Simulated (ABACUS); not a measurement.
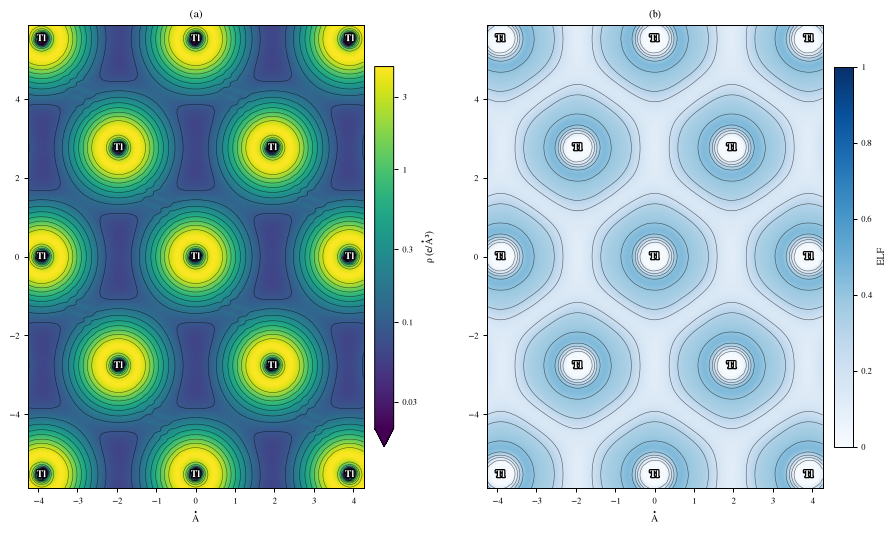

Figure 1: Tl. (a) valence pseudo-density; (b) ELF on the (11̄0) plane of the conventional cell.

Space group Im-3m; a structure from a database of computed crystals, not necessarily the ambient phase; computed pressure about 2 GPa in this cell.

Computed with Kohn-Sham DFT of a periodic cell, PBE, PseudoDojo NC SR 0.4.1 PBE standard in ABACUS.

The density is the valence pseudo-density of a pseudopotential calculation; it isn't the true density close to the nuclei.

```
Tl
1.0
     3.91199    0.00000    0.00000
     0.00000    3.91199    0.00000
     0.00000    0.00000    3.91199
Tl
2
Cartesian
  0.0000 0.0000 0.0000
  1.9560 1.9560 1.9560
```

**Read the bonding off the picture.**

The plane passes through Tl nuclei. Tl–Tl (3.39 Å): the density is about 0.12 e/Å³ at the midpoint; the ELF is about 0.15 at the midpoint: no localised pair shows between them. Between the atoms the lowest density in this plane is 0.06 e/Å³.

Timing: the PBE single point behind this needed 4 s (wall time) on 4 MPI ranks of AMD EPYC 7B13 (Zen 3). Launch command: `OMP_NUM_THREADS=1 mpirun -np 4 abacus > log`. The host was shared with other jobs.
